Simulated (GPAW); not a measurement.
# Near-edge structure at the Cl K edge of RbCl (Pm-3m)

How does the Cl K edge of RbCl (Pm-3m) move when the bonds are compressed or stretched?

Calculated with GPAW 26.7.0; X-ray absorption from dipole matrix elements to empty bands, plane-wave PAW LDA.

**1. Starting point**

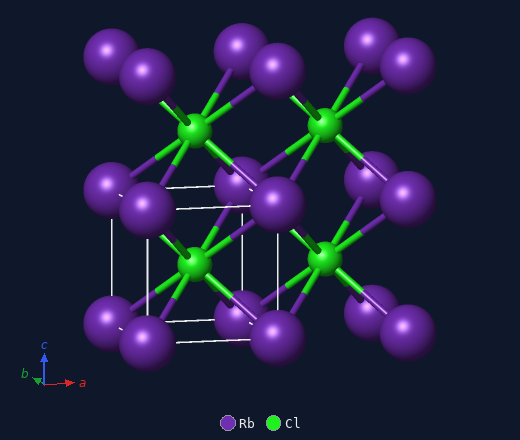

The cell as given, slightly off an axis (rubidium purple, chlorine green). 2×1×2 cells are drawn. Some periodic images of atoms are drawn too.

Coordinates:

```cif
data_structure
_symmetry_space_group_name_H-M 'Pm-3m'
_symmetry_Int_Tables_number 221
_cell_length_a 3.7400
_cell_length_b 3.7400
_cell_length_c 3.7400
_cell_angle_alpha 90.000
_cell_angle_beta 90.000
_cell_angle_gamma 90.000
_cell_volume 52.31
loop_
_atom_site_label
_atom_site_type_symbol
_atom_site_symmetry_multiplicity
_atom_site_Wyckoff_symbol
_atom_site_fract_x
_atom_site_fract_y
_atom_site_fract_z
_atom_site_occupancy
Rb1 Rb 1 a 0.00000 0.00000 0.00000 1
Cl1 Cl 1 b 0.50000 0.50000 0.50000 1
```

**2. Ground state of the crystal**

A plain self-consistent run shows whether there is a gap, which decides the set-up of the core-hole run.

Input file scf.py:

```python
import numpy as np
from ase import Atoms
from ase.parallel import parprint, paropen
from gpaw import GPAW, PW, FermiDirac, Mixer, MixerDif, setup_paths
from gpaw.test import gen
setup_paths.insert(0, '.')
gen('Cl', name='nch1s', xcname='LDA', corehole=(1, 0, 0), write_xml=True)
from gpaw.mpi import world
world.barrier()

atoms = Atoms('RbCl',
    cell=[[3.74, 0, 0],
     [0, 3.74, 0],
     [0, 0, 3.74]],
    scaled_positions=[[0, 0, 0],
     [0.5, 0.5, 0.5]],
    pbc=True)
atoms.calc = calc = GPAW(legacy_gpaw=True, mode=PW(430), xc='LDA', setups={1: 'nch1s'},
    kpts={'size': (7, 7, 7), 'gamma': True}, occupations=FermiDirac(0.05),
    charge=0, mixer=Mixer(0.1, 5, 50), maxiter=150,
    convergence={'density': 0.0001}, txt='scf.txt')
energy = atoms.get_potential_energy() + calc.get_reference_energy()
ef = calc.get_fermi_level()
out = dict(energy=energy, fermi=ef, forces=atoms.get_forces().tolist())
parprint(f'all-electron energy {energy:.4f} eV, Fermi level {ef:.4f} eV')
ev = np.array([[calc.get_eigenvalues(k, s) for k in range(len(calc.get_ibz_k_points()))] for s in range(calc.get_number_of_spins())])
out['homo'], out['lumo'], out['counts'] = ev[ev < ef].max(), ev[ev > ef].min(), sorted(set((ev < ef).sum((0, 2)).tolist()))
out['filled'] = (ev[:, 0] < ef).sum(1).tolist()
import json
with paropen('out.json', 'w') as f:
    json.dump(out, f)
```

The run is started by

```sh
> OMP_NUM_THREADS=1 mpirun -n 2 gpaw python scf.py
```

Numbers of over 12 decimals in the logs are rounded to 6 here.

What it wrote:

```text
Input parameters:
  convergence: {density: 0.0001}
  kpts: {gamma: True,
         size: (7, 7, 7)}
  maxiter: 150
  mixer: {backend: pulay,
          beta: 0.1,
          method: separate,
          nmaxold: 5,
          weight: 50}
  mode: {ecut: 430.0,
         name: pw}
  occupations: {fixmagmom: False,
                name: fermi-dirac,
                width: 0.05}
  setups: {1: nch1s}

Initialize ...

[... PAW data sets ...]

Reference energy: -93525.886347  # eV

Spin-paired calculation

[... convergence settings ...]
Symmetries present (total): 48
  [... symmetry matrices ...]

343 k-points: 7 x 7 x 7 Monkhorst-Pack grid
20 k-points in the irreducible part of the Brillouin zone
       k-points in crystal coordinates                weights
   0:     0.00000000    0.00000000    0.00000000          1/343
   1:     0.14285714    0.00000000    0.00000000          6/343
   2:     0.14285714    0.14285714    0.00000000         12/343
   3:     0.14285714    0.14285714    0.14285714          8/343
   4:     0.28571429    0.00000000    0.00000000          6/343
   5:     0.28571429    0.14285714    0.00000000         24/343
   6:     0.28571429    0.14285714    0.14285714         24/343
   7:     0.28571429    0.28571429    0.00000000         12/343
   8:     0.28571429    0.28571429    0.14285714         24/343
   9:     0.28571429    0.28571429    0.28571429          8/343
          ...
  19:     0.42857143    0.42857143    0.42857143          8/343

Wave functions: Plane wave expansion
  Cutoff energy: 430.000 eV
  Number of coefficients (min, max): 1021, 1069
  Pulay-stress correction: 0.000000 eV/Ang^3 (de/decut=0.000000)
  Using FFTW library
  Wavefunction extrapolation:
    Improved wavefunction reuse through dual PAW basis

Occupation numbers: Fermi-Dirac:
  width: 0.0500  # eV

Eigensolver
   Davidson(niter=2)

Densities:
  Coarse grid: 18*18*18 grid
  Fine grid: 36*36*36 grid
  Total Charge: 0.000000

Density mixing:
  Method: separate
  Backend: pulay
  Linear mixing parameter: 0.1
  old densities: 5
  Width of damping distribution: 1.1
  Damping of long wavelength oscillations: 50

[... Hamiltonian set-up ...]
Number of atoms: 2
Number of atomic orbitals: 9
Number of bands in calculation: 9
Number of valence electrons: 16
Bands to converge: occupied

... initialized

Initializing position-dependent things.

Density initialized from atomic densities
Creating initial wave functions:
  9 bands from LCAO basis set

Positions:
   0 Rb     0.000000    0.000000    0.000000    ( 0.0000,  0.0000,  0.0000)
   1 Cl     1.870000    1.870000    1.870000    ( 0.0000,  0.0000,  0.0000)

Unit cell:
           periodic     x           y           z      points  spacing
  1. axis:    yes    3.740000    0.000000    0.000000    18     0.2078
  2. axis:    yes    0.000000    3.740000    0.000000    18     0.2078
  3. axis:    yes    0.000000    0.000000    3.740000    18     0.2078

  Lengths:   3.740000   3.740000   3.740000
  Angles:   90.000000  90.000000  90.000000

Effective grid spacing dv^(1/3) = 0.2078

iter:   1    -7.435457
iter:   2    -7.355114   -2.01  -1.34
iter:   3    -7.233150   -2.03  -1.43
iter:   4    -7.215915   -2.23  -1.63
iter:   5    -7.210915   -3.05  -1.84
iter:   6    -7.210538c  -4.93  -2.56
iter:   7    -7.210299c  -3.85  -2.67
iter:   8    -7.210133c  -4.68  -2.91
iter:   9    -7.210131c  -5.80  -3.45
iter:  10    -7.210129c  -6.39  -3.46
iter:  11    -7.210129c  -7.32  -4.59c
iter:  12    -7.210129c  -8.35c -4.63c

Converged after 12 iterations.

Dipole moment: (-0.000000, -0.000000, -0.000000) |e|*Ang

Energy contributions relative to reference atoms: (reference = -93525.886347)

Kinetic:         +9.749906
Potential:       -8.430824
External:        +0.000000
XC:              -8.475289
Entropy (-ST):   +0.000000
Local:           -0.053921
SIC:             +0.000000
--------------------------
Free energy:     -7.210129
Extrapolated:    -7.210129

Showing only first 2 kpts
 Kpt  Band  Eigenvalues  Occupancy
  0     6      1.98449    2.00000
  0     7      1.98449    2.00000
  0     8      7.35168    0.00000

  1     6      1.94258    2.00000
  1     7      1.94258    2.00000
  1     8      7.93660    0.00000

Fermi level: 4.25249

Gap: 5.335 eV
Transition (v -> c):
  (s=0, k=16, n=7, [0.43, 0.43, 0.00]) -> (s=0, k=0, n=8, [0.00, 0.00, 0.00])
Direct/indirect transitions are different
Direct gap: 5.367 eV
Transition at: (s=0, k=0, n=7, [0.00, 0.00, 0.00])

Forces in eV/Ang:
  0 Rb    0.00000    0.00000    0.00000
  1 Cl    0.00000    0.00000    0.00000
Scalar-relativistic atomic LDA calculation for Cl (Chlorine, Z=17)
Core hole in 1s state (1s occupation: 2.0)
450 radial gridpoints.
|------------------------------------------------|
|------------------------------------------------|
[... the atom generator's iteration count ...]

Energy contributions:
-------------------------
Kinetic:     +461.711596
XC:           -26.712365
Potential:   -895.068763
-------------------------
Total:       -460.069532

state      eigenvalue         ekin         rmax
-----------------------------------------------
1s^2.0 :  -100.742161   137.761138        0.060
2s^2.0 :    -9.249220    21.499282        0.363
2p^6.0 :    -7.042117    20.643037        0.301
3s^2.0 :    -0.760282     3.449200        1.278
3p^5.0 :    -0.319739     2.486826        1.424
-----------------------------------------------
(units: Bohr and Hartree)

Generating PAW setup
Kinetic energy of the core from tauc = 443.785911
Cutoffs:
rc(s)=1.500
rc(p)=1.500
rc(d)=1.500
rc(vbar)=1.350
rc(comp)=1.500
rc(nct)=1.500

Kinetic energy of the core states: 442.379064
Charge: 0.0
Core electrons: 10.0
Valence electrons: 7.0
Pseudo-core charge: 0.174518
Shape function alpha=4.444
Pseudo-electron charge 7.502891
state    eigenvalue         norm
--------------------------------
3s(2) :    -0.760282     1.143215
*s    :     0.239718
3p(5) :    -0.319739     1.008389
*p    :     0.680261
*d    :     0.000000
--------------------------------

Diagonalizing with gridspacing h=0.050

state   all-electron     PAW
-------------------------------
3s:      -0.760282    -0.760987
3p:      -0.319739    -0.320416
*d:                    0.046341
*f:                    0.076040
-------------------------------
all-electron energy -93533.0965 eV, Fermi level 4.2525 eV
```

Run time: 4.5 s. Hardware: 2 MPI ranks of Arm Neoverse V1, shared host; peak memory 0.16 GiB; 8.8 s of CPU time.

The mesh shows a gap of 5.34 eV, so the hole is first treated in a charged cell, without the excited electron.

**3. Supercell without a hole, the energy reference**

The photon energy needs a difference of total energies, so the cell and mesh of the coming hole run are first run without a hole.

scf.py, as its differences from that of step 2:

```diff
@@ -10,11 +10,17 @@
 
-atoms = Atoms('RbCl',
-    cell=[[3.74, 0, 0],
-     [0, 3.74, 0],
-     [0, 0, 3.74]],
+atoms = Atoms('Rb4Cl4',
+    cell=[[3.74, 3.74, 3.74],
+     [-3.74, 3.74, -3.74],
+     [-3.74, -3.74, 3.74]],
     scaled_positions=[[0, 0, 0],
-     [0.5, 0.5, 0.5]],
+     [0, 0.5, 0.5],
+     [0.5, 0, 0.5],
+     [0.5, 0.5, 0],
+     [0.5, 0, 0],
+     [0.5, 0.5, 0.5],
+     [0, 0, 0.5],
+     [0, 0.5, 0]],
     pbc=True)
-atoms.calc = calc = GPAW(legacy_gpaw=True, mode=PW(430), xc='LDA', setups={1: 'nch1s'},
-    kpts={'size': (7, 7, 7), 'gamma': True}, occupations=FermiDirac(0.05),
+atoms.calc = calc = GPAW(legacy_gpaw=True, mode=PW(430), xc='LDA', setups={4: 'nch1s'},
+    kpts={'size': (4, 4, 4), 'gamma': True}, occupations=FermiDirac(0.02),
     charge=0, mixer=Mixer(0.1, 5, 50), maxiter=150,
```

What it wrote:

```text
Input parameters:
  convergence: {density: 0.0001}
  kpts: {gamma: True,
         size: (4, 4, 4)}
  maxiter: 150
  mixer: {backend: pulay,
          beta: 0.1,
          method: separate,
          nmaxold: 5,
          weight: 50}
  mode: {ecut: 430.0,
         name: pw}
  occupations: {fixmagmom: False,
                name: fermi-dirac,
                width: 0.02}
  setups: {4: nch1s}

Initialize ...

[...]
3s(2) :    -0.760282     1.143215
*s    :     0.239718
3p(5) :    -0.319739     1.008389
*p    :     0.680261
*d    :     0.000000
--------------------------------

Diagonalizing with gridspacing h=0.050

state   all-electron     PAW
-------------------------------
3s:      -0.760282    -0.760987
3p:      -0.319739    -0.320416
*d:                    0.046341
*f:                    0.076040
-------------------------------
all-electron energy -374132.3861 eV, Fermi level 4.2525 eV
[key lines of the parts left out:]
Converged after 12 iterations.
Dipole moment: (0.000000, 0.000000, 0.000000) |e|*Ang
Free energy:    -28.840701
Fermi level: 4.25248
```

Run time: 19 s. Hardware: 2 MPI ranks; peak memory 0.24 GiB.

Reference energy: -374132.386 eV with the cores included.

(Part 1 of 3 ends here.)

[Banner, clock and machine lines of the logs are left out without a mark of their own.]

[Logs are printed without paths, hosts, clocks, repeated set-up lines and the standing remarks that a program may print on its own settings, such as how far it seeks lower states.]

[Hosts, paths, dates, database ids (printed as entryN), source tags and the programs' standing remarks are cut or masked in the printed files.]

[Lists of maxima count a maximum above −3 eV only where it reaches 4 % of the highest in the window and stands out from its surroundings by 2 % of it (1.5 % where it reaches 55 %); shoulders and weaker maxima are passed over, and of the rest the first, up to two pre-edge ones and the few strongest are named.]
